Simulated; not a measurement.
# Geometry relaxation of W16Cl (part 1 of 2)

System: W16Cl (slab, 17 atoms in the cell).
Method: DFT PBE, scalar-relativistic, plane waves, PAW, PAW set soft_1, no spin polarisation.

The structure derives from an entry of the Crystallography Open Database. The input holds or restrains some coordinates. Forces given for the steps count only the free coordinates. Figures and captions count atoms from 1; the log counts them from 0 in places.

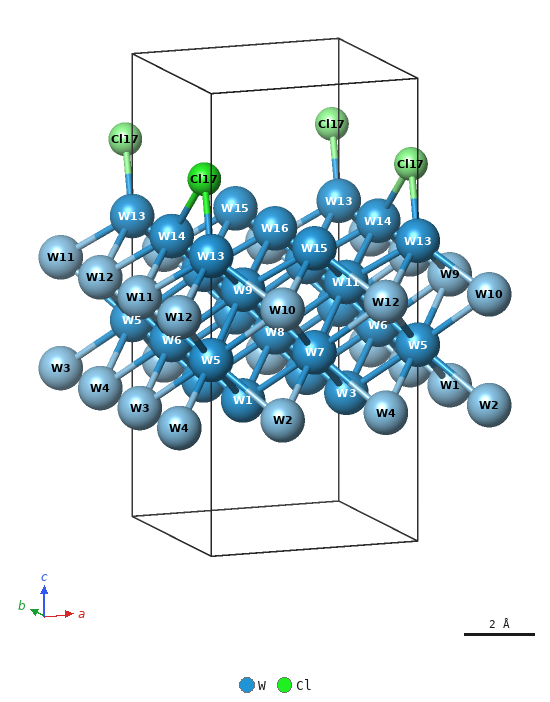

Figure 1. The starting structure (ball-and-stick view of the cell of the calculation, with the vacuum cut short, seen slightly off an axis; neighbours outside the cell are drawn fainter; atoms are numbered from 1 in the order of the input). An atom can appear more than once, as a periodic image.

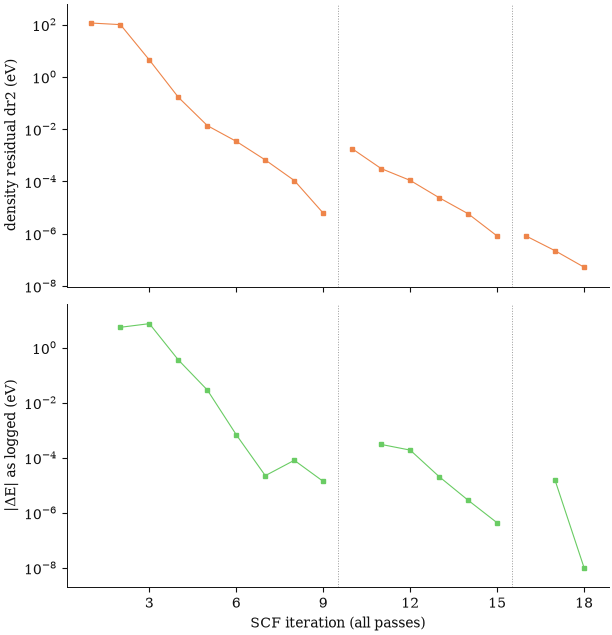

Figure 2. Convergence of the self-consistent field: density residual dr2 and size of the energy change against the SCF iteration. The dotted lines part the SCF passes of the relaxation: geometry steps, rejected trials and re-solves on a re-selected basis. The passes take 9, 6 and 3 iterations.

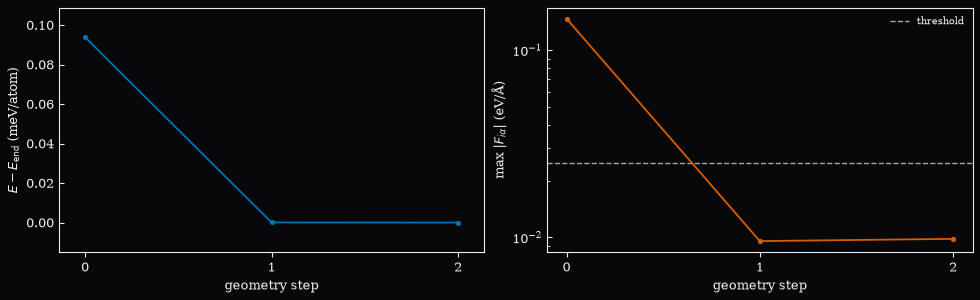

Figure 3. Progress of the restrained relaxation, step by step (the first geometry is step 0 here and step 1 in the log).

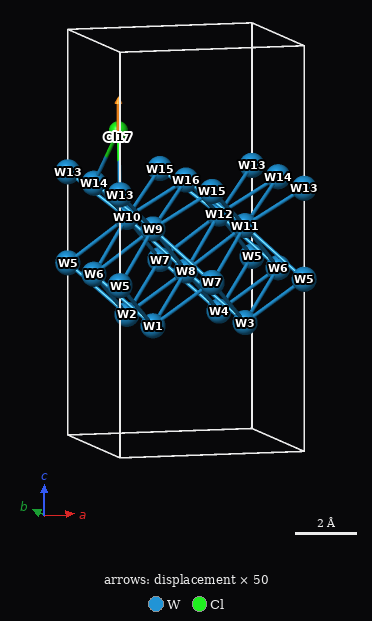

Figure 4. The starting structure with the displacements as orange arrows, magnified 50 times (ball-and-stick view of the cell of the calculation, with the vacuum cut short, seen slightly off an axis). The atom that moves furthest is Cl17 (0.023 Å). W stays in place. The lattice vectors keep their values. Among the contacts that change: W13–Cl17 2.535 → 2.553 Å. The energy falls by 0.1 meV per atom in 2 geometry steps. The largest force component goes from 0.15 to 0.0098 eV/Å. (Atoms are counted from 1 in the order of the input.)

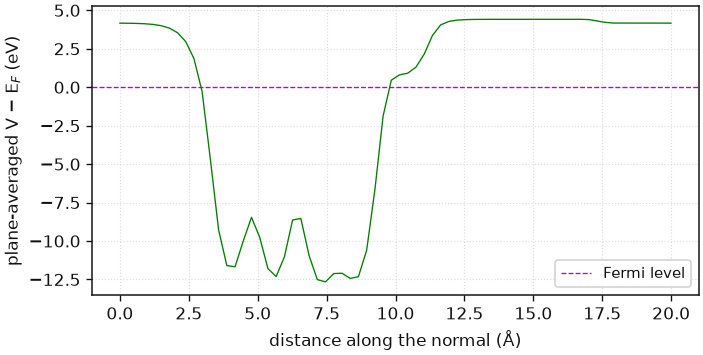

Figure 5. Plane average of the electrostatic potential energy of an electron across the cell, from the Fermi level. The vacuum level lies 4.42 eV above the Fermi level on the upper side and 4.17 eV on the lower.

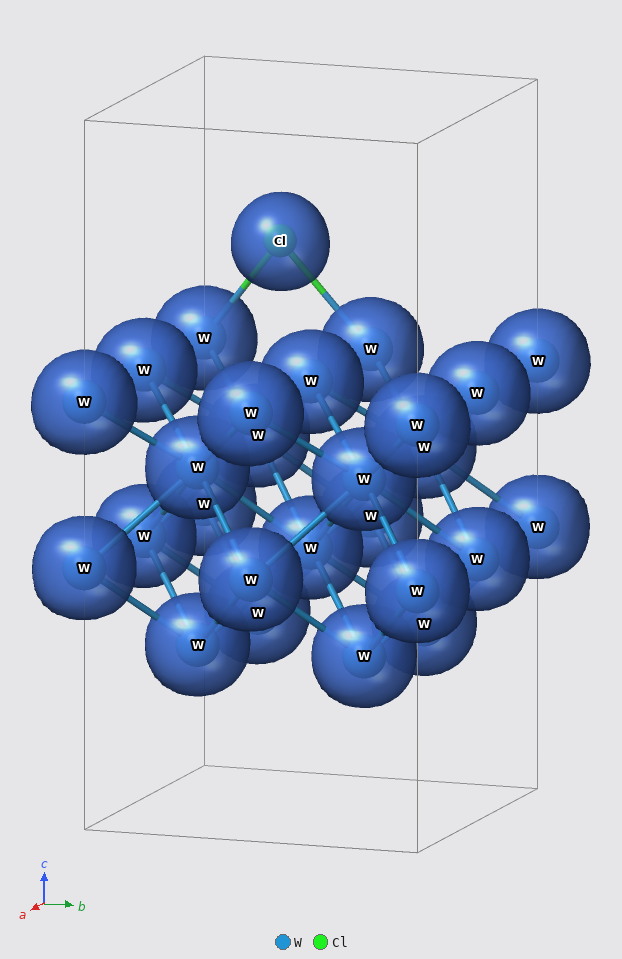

Figure 6. Isosurface of the valence pseudo-density at 0.8 e/Å³ (blue), seen slightly off an axis. Sticks mark near contacts. At this value the density breaks into separate islands; it holds about 65 % of the electrons treated as valence (semicore included). It is pinched off along the W–Cl (2.55 Å), W–W (2.65 Å) and W–W (2.76 Å) contacts. On the grid the lowest density along these lines, outside the cores, is 0.41 e/Å³ (W–Cl, 2.55 Å), 0.51 e/Å³ (W–W, 2.65 Å) and 0.43 e/Å³ (W–W, 2.76 Å). In a PAW calculation such maps are meaningful between the atoms, not at the nuclei.

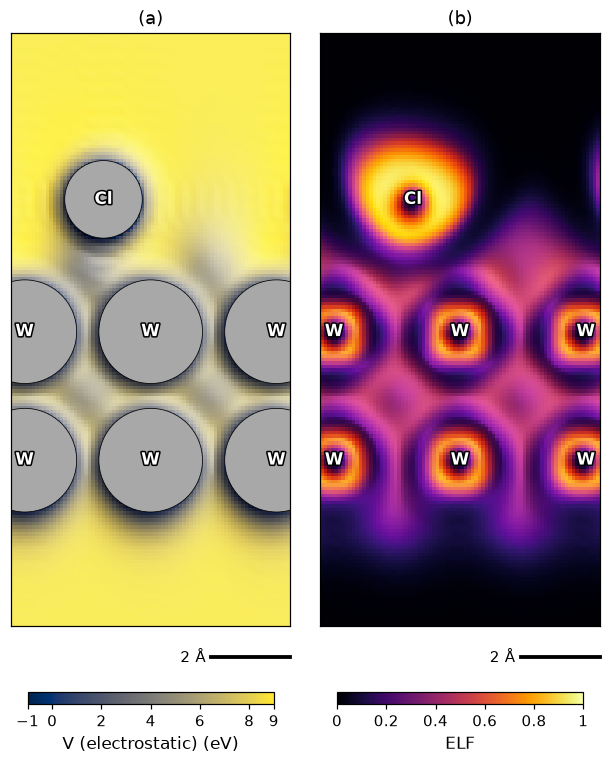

Figure 7. (a) electrostatic potential energy of an electron; (b) electron localisation function on the (010) plane of the calculation cell, a cut from vacuum to vacuum. Grey discs, where drawn, cover atomic cores. The strong features right at W lie inside the PAW spheres (semicore, d or f shells) and say nothing about bonding.

The input and output of the run follow.

Input
```yaml
crystal:
  lattice:
    - [6.367398338, 0.0, 0.0]
    - [0.0, 6.367398338, 0.0]
    - [0.0, 0.0, 20.1425770443]
  atoms:
    - { symbol: W, position: [0.25, 0.25, 0.1985843217] }
    - { symbol: W, position: [0.25, 0.75, 0.1985843217] }
    - { symbol: W, position: [0.75, 0.25, 0.1985843217] }
    - { symbol: W, position: [0.75, 0.75, 0.1985843217] }
    - { symbol: W, position: [0.0, 0.0, 0.2776134142] }
    - { symbol: W, position: [0.0, 0.5, 0.2776134142] }
    - { symbol: W, position: [0.5, 0.0, 0.2776134142] }
    - { symbol: W, position: [0.5, 0.5, 0.2776134142] }
    - { symbol: W, position: [0.25, 0.25, 0.3599451664] }
    - { symbol: W, position: [0.25, 0.75, 0.3599451664] }
    - { symbol: W, position: [0.75, 0.25, 0.3599451664] }
    - { symbol: W, position: [0.75, 0.75, 0.3599451664] }
    - { symbol: W, position: [0.0, 0.0, 0.4290700751] }
    - { symbol: W, position: [0.0, 0.5, 0.4290700751] }
    - { symbol: W, position: [0.5, 0.0, 0.4290700751] }
    - { symbol: W, position: [0.5, 0.5, 0.4290700751] }
    - { symbol: Cl, position: [0.0625, 0.25, 0.5250085728] }
basis:
  ecutwfc: 420
kpoints:
  mp_grid: { grid: [4, 4, 1] }
hamiltonian:
  xc: pbe
  pseudopotentials: { kind: paw, paw: { folder: soft_1 } }
scf:
  occupations: { method: gaussian, width: 0.1 }
output:
  forces: true
  eigenvalues: true
  write_density: true
  write_potential: true
  elf: true
  volumetric_format: npy
relax:
  adjacent_minimum: "off"
  f_tol: 0.025
  max_steps: 16
  constraints:
    - { sites: [0, 1, 2, 3, 4, 5, 6, 7, 8, 9, 10, 11, 12, 13, 14, 15] }
    - { sites: [16], fix: xy }
efield:
  axis: 3
  dipole_correction: true
  ramp_width: 0.04
```

Launched with:
```bash
dft run input.yaml --threads 4 --pin off --max-ram 12288MiB --backend cpu --events-out ev --progress --plain --runs-dir out
```

Log
```
Engine: dft, x86_64-unknown-linux-gnu
Pseudopotentials: kind: paw
Pseudopotential: W, paw, valence charge 14, recommended cutoff 420 eV (normal), [file]
Pseudopotential: Cl, paw, valence charge 7, recommended cutoff 420 eV (normal), [file]
Functional definition: PBE
  parameter kappa = 0.804
  parameter beta = 0.06672455060314922
  exchange = pbe_x(kappa = kappa, mu = beta*pi^2/3)
  correlation = pbe_c(beta = beta)
Crystal: 17 atoms, lattice volume = 816.656 Å³
Basis set: ecut = 420 eV, 15975 PW (Γ), exchange–correlation on 90×90×270 points (8 copies of the dense FFT grid, shifted against one another)
Bands: 139, of which v1, the nominal top of the filled ones, is band 116 counted from 1 (115 counted from 0)
Symmetry: 2 space group operations
Space group: Pm (ITA 6), of the structure as read, at distance tolerance 9.3e-5 Å
k-points: 9 of 16 (time reversal used)
Non-local potential: W, projectors of the file, l = 0: 3, l = 1: 2, l = 2: 2, l = 3: 1
Non-local potential: Cl, projectors of the file, l = 0: 2, l = 1: 2, l = 2: 1
PAW form: soft (Blöchl's): semilocal exchange-correlation on the pseudo side does not see the compensation charge
PAW one-centre angular grid: W, 590 points (default); XC on 64 Gauss nodes
PAW one-centre angular grid: Cl, 110 points (default); XC on 64 Gauss nodes
Initial density: superposition of atomic densities (neutral atoms: chi_scale 0, normalization atom)
Initial wavefunctions: pseudopotential atomic-orbital guess
Functional: x = pbe(κ = 0.804, μ = 0.2195149727645171), c = pbe(β = 0.06672455060314922)
SCF iter   1: F=—  HF=-167249.056001 eV  |F-HF|=—  |Δ(HF+E_count)|=         —  Δρ=4.71e-2  dr2=1.14e2  ethr=3.10e-3  p=0.000 e·Å  D=6.32e-7 V/Å  ΔV_dip=-0.00 eV  dr2_dipole=6.41e0  V_vac-E_F(+/−)=6.80/6.80 eV  ⟨swp⟩=8.8  Hψ=6123  notcnv=0
efield: sawtooth ramp at fractional position 0.8418 (placed from the atoms, in the widest stretch of the axis that holds none; the zero of the levels goes with the place), width 0.0400; the density the first Hamiltonian is built on has a dipole p = 0.000 e·Å; the dipole correction subtracts the counter field D = 6.32e-7 V/Å, which shifts the + side's vacuum level by -0.00 eV against the − side's; the planar-averaged density in the ramp window peaks in size at 5.3e-7 e/Å³
preconditioner: auto → LDOS  [metal: Δε(μ)=0.009 eV  Ē_g=5.033 eV  σ=0.100 eV  W_gap=0.05  n_scr=146 (ndim 8)  ℏωp=13.2 eV  f_vac=0.551  D(μ)=15.59/eV (n_scr^D=82)  β→1.0]
SCF iter   2: F=—  HF=-167243.626537 eV  |F-HF|=—  |Δ(HF+E_count)|=    5.43e0  Δρ=4.12e-2  dr2=9.92e1  ethr=3.10e-3  p=-0.133 e·Å  D=-2.95e-2 V/Å  ΔV_dip=0.59 eV  dr2_dipole=3.05e-1  V_vac-E_F(+/−)=3.37/2.77 eV  ⟨swp⟩=4.7  Hψ=3060  notcnv=0  defer=135
SCF iter   3: F=—  HF=-167236.262992 eV  |F-HF|=—  |Δ(HF+E_count)|=    7.36e0  Δρ=8.03e-3  dr2=4.40e0  ethr=3.10e-3  p=-0.050 e·Å  D=-1.11e-2 V/Å  ΔV_dip=0.22 eV  dr2_dipole=2.47e-2  V_vac-E_F(+/−)=5.02/4.80 eV  ⟨swp⟩=4.1  Hψ=2738  notcnv=0  defer=105
SCF iter   4: F=—  HF=-167235.909010 eV  |F-HF|=—  |Δ(HF+E_count)|=   3.54e-1  Δρ=2.31e-3  dr2=1.65e-1  ethr=1.90e-3  p=-0.065 e·Å  D=-1.44e-2 V/Å  ΔV_dip=0.29 eV  dr2_dipole=8.19e-3  V_vac-E_F(+/−)=4.61/4.32 eV  ⟨swp⟩=2.0  Hψ=1564  notcnv=0  defer=131
SCF iter   5: F=—  HF=-167235.880447 eV  |F-HF|=—  |Δ(HF+E_count)|=   2.86e-2  Δρ=1.00e-3  dr2=1.36e-2  ethr=7.15e-5  p=-0.058 e·Å  D=-1.29e-2 V/Å  ΔV_dip=0.26 eV  dr2_dipole=1.95e-4  V_vac-E_F(+/−)=4.45/4.18 eV  ⟨swp⟩=4.0  Hψ=2615  notcnv=0  defer=131
SCF iter   6: F=—  HF=-167235.881122 eV  |F-HF|=—  |Δ(HF+E_count)|=   6.76e-4  Δρ=3.34e-4  dr2=3.39e-3  ethr=5.89e-6  p=-0.051 e·Å  D=-1.12e-2 V/Å  ΔV_dip=0.23 eV  dr2_dipole=3.85e-4  V_vac-E_F(+/−)=4.41/4.19 eV  ⟨swp⟩=2.1  Hψ=1818  notcnv=0  defer=131
SCF iter   7: F=—  HF=-167235.881100 eV  |F-HF|=—  |Δ(HF+E_count)|=   2.22e-5  Δρ=1.44e-4  dr2=6.59e-4  ethr=1.47e-6  p=-0.050 e·Å  D=-1.10e-2 V/Å  ΔV_dip=0.22 eV  dr2_dipole=7.22e-5  V_vac-E_F(+/−)=4.39/4.17 eV  ⟨swp⟩=2.0  Hψ=1575  notcnv=0  defer=131
SCF iter   8: F=—  HF=-167235.881180 eV  |F-HF|=—  |Δ(HF+E_count)|=   8.02e-5  Δρ=6.45e-5  dr2=1.08e-4  ethr=2.85e-7  p=-0.048 e·Å  D=-1.07e-2 V/Å  ΔV_dip=0.22 eV  dr2_dipole=8.30e-8  V_vac-E_F(+/−)=4.39/4.17 eV  ⟨swp⟩=2.0  Hψ=1602  notcnv=0  defer=131
SCF iter   9: F=-167235.881164 eV  HF=-167235.881167 eV  |F-HF|=2.15e-6  |Δ(HF+E_count)|=   1.37e-5  Δρ=1.68e-5  dr2=6.08e-6  ethr=6.76e-9  p=-0.048 e·Å  D=-1.07e-2 V/Å  ΔV_dip=0.22 eV  dr2_dipole=5.44e-7  V_vac-E_F(+/−)=4.39/4.17 eV  ⟨swp⟩=26.0  Hψ=14723  notcnv=0
SCF 1 converged in 9 iterations: F = -167235.881164 eV  dr2 = 6.08e-6
  greatest PAW one-centre occupation: 0.999 electrons in one spin orbital (limit 2), on the W atom at site 8 (counted from 0), in its partial waves of l = 0
relax step   1: F+E_penalty+E_count = -167235.88116447 eV  Δ(F+E_penalty+E_count) = +0.000e0 eV  max|allowed force component| = 1.474e-1 eV/Å  Δτ_max = 0.0000 Å  (9 SCF iters, dr2 threshold 1.56e-5 eV, accepted)
Initial density: handed on by an earlier stage of this run
Initial wavefunctions: those handed on with the density
iter 1 solved again at ethr=7.84e-7 eV; its pass at ethr=3.10e-3 eV (dr2=1.81e-3 eV) is discarded
SCF iter   1: F=—  HF=-167235.883274 eV  |F-HF|=—  |Δ(HF+E_count)|=         —  Δρ=3.06e-4  dr2=1.77e-3  ethr=7.84e-7  p=-0.048 e·Å  D=-1.07e-2 V/Å  ΔV_dip=0.22 eV  dr2_dipole=3.19e-4  V_vac-E_F(+/−)=4.39/4.17 eV  ⟨swp⟩=3.0  Hψ=3799  notcnv=0  defer=4
efield: sawtooth ramp at fractional position 0.8418 (handed on by an earlier solve), width 0.0400; the density the first Hamiltonian is built on has a dipole p = -0.048 e·Å; the dipole correction subtracts the counter field D = -1.07e-2 V/Å, which shifts the + side's vacuum level by +0.22 eV against the − side's; the planar-averaged density in the ramp window peaks in size at 6.3e-6 e/Å³
preconditioner: auto → LDOS  [metal: Δε(μ)=0.010 eV  Ē_g=4.456 eV  σ=0.100 eV  W_gap=0.06  n_scr=146 (ndim 8)  ℏωp=13.2 eV  f_vac=0.557  D(μ)=26.61/eV (n_scr^D=218)  β→1.0]
SCF iter   2: F=—  HF=-167235.882972 eV  |F-HF|=—  |Δ(HF+E_count)|=   3.02e-4  Δρ=1.44e-4  dr2=3.08e-4  ethr=7.66e-7  p=-0.054 e·Å  D=-1.20e-2 V/Å  ΔV_dip=0.24 eV  dr2_dipole=1.16e-5  V_vac-E_F(+/−)=4.41/4.17 eV  ⟨swp⟩=3.0  Hψ=1619  notcnv=0  defer=4
SCF iter   3: F=—  HF=-167235.882784 eV  |F-HF|=—  |Δ(HF+E_count)|=   1.88e-4  Δρ=7.96e-5  dr2=1.09e-4  ethr=1.33e-7  p=-0.054 e·Å  D=-1.19e-2 V/Å  ΔV_dip=0.24 eV  dr2_dipole=1.27e-8  V_vac-E_F(+/−)=4.41/4.17 eV  ⟨swp⟩=3.0  Hψ=2291  notcnv=0  defer=4
SCF iter   4: F=—  HF=-167235.882763 eV  |F-HF|=—  |Δ(HF+E_count)|=   2.04e-5  Δρ=3.16e-5  dr2=2.37e-5  ethr=4.71e-8  p=-0.054 e·Å  D=-1.21e-2 V/Å  ΔV_dip=0.24 eV  dr2_dipole=6.28e-7  V_vac-E_F(+/−)=4.41/4.17 eV  ⟨swp⟩=2.7  Hψ=1607  notcnv=0  defer=4
SCF iter   5: F=—  HF=-167235.882761 eV  |F-HF|=—  |Δ(HF+E_count)|=   2.83e-6  Δρ=1.40e-5  dr2=5.77e-6  ethr=1.03e-8  p=-0.055 e·Å  D=-1.21e-2 V/Å  ΔV_dip=0.24 eV  dr2_dipole=2.45e-7  V_vac-E_F(+/−)=4.42/4.17 eV  ⟨swp⟩=2.8  Hψ=1628  notcnv=0  defer=4
SCF iter   6: F=-167235.882759 eV  HF=-167235.882760 eV  |F-HF|=7.68e-7  |Δ(HF+E_count)|=   4.30e-7  Δρ=4.42e-6  dr2=8.11e-7  ethr=5.88e-10  p=-0.055 e·Å  D=-1.22e-2 V/Å  ΔV_dip=0.24 eV  dr2_dipole=1.16e-7  V_vac-E_F(+/−)=4.42/4.17 eV  ⟨swp⟩=17.6  Hψ=11960  notcnv=0
SCF 2 converged in 6 iterations: F = -167235.882759 eV  dr2 = 8.11e-7
relax step   2: F+E_penalty+E_count = -167235.88275933 eV  Δ(F+E_penalty+E_count) = -1.595e-3 eV  max|allowed force component| = 9.564e-3 eV/Å  Δτ_max = 0.0233 Å  (6 SCF iters, dr2 threshold 1.36e-6 eV, accepted)
iter 1 solved again at ethr=3.53e-10 eV; its pass at ethr=3.10e-3 eV (dr2=8.15e-7 eV) is discarded
SCF iter   1: F=—  HF=-167235.882745 eV  |F-HF|=—  |Δ(HF+E_count)|=         —  Δρ=4.43e-6  dr2=8.11e-7  ethr=3.53e-10  p=-0.055 e·Å  D=-1.22e-2 V/Å  ΔV_dip=0.24 eV  dr2_dipole=1.16e-7  V_vac-E_F(+/−)=4.42/4.17 eV  ⟨swp⟩=1.0  Hψ=2952  notcnv=0
efield: sawtooth ramp at fractional position 0.8418 (handed on by an earlier solve), width 0.0400; the density the first Hamiltonian is built on has a dipole p = -0.055 e·Å; the dipole correction subtracts the counter field D = -1.22e-2 V/Å, which shifts the + side's vacuum level by +0.24 eV against the − side's; the planar-averaged density in the ramp window peaks in size at 6.4e-6 e/Å³
preconditioner: auto → LDOS  [metal: Δε(μ)=0.010 eV  Ē_g=4.454 eV  σ=0.100 eV  W_gap=0.06  n_scr=146 (ndim 8)  ℏωp=13.2 eV  f_vac=0.557  D(μ)=26.56/eV (n_scr^D=218)  β→1.0]
SCF iter   2: F=—  HF=-167235.882760 eV  |F-HF|=—  |Δ(HF+E_count)|=   1.49e-5  Δρ=3.55e-6  dr2=2.22e-7  ethr=3.51e-10  p=-0.055 e·Å  D=-1.22e-2 V/Å  ΔV_dip=0.25 eV  dr2_dipole=3.01e-9  V_vac-E_F(+/−)=4.42/4.17 eV  ⟨swp⟩=2.9  Hψ=1620  notcnv=0
SCF iter   3: F=-167235.882760 eV  HF=-167235.882760 eV  |F-HF|=4.76e-8  |Δ(HF+E_count)|=   1.00e-8  Δρ=1.09e-6  dr2=5.22e-8  ethr=4.33e-11  p=-0.055 e·Å  D=-1.22e-2 V/Å  ΔV_dip=0.25 eV  dr2_dipole=8.05e-9  V_vac-E_F(+/−)=4.42/4.17 eV  ⟨swp⟩=11.8  Hψ=9160  notcnv=0
SCF 3 converged in 3 iterations: F = -167235.882760 eV  dr2 = 5.22e-8
```

Time and hardware: the PBE relaxation behind this (17 atoms in its input) took 59 s (wall time) on 4 threads of Intel Xeon 6975P-C (Granite Rapids), with a peak memory of 2.6 GiB. The host was shared, so the time is rough. The program was a development build.
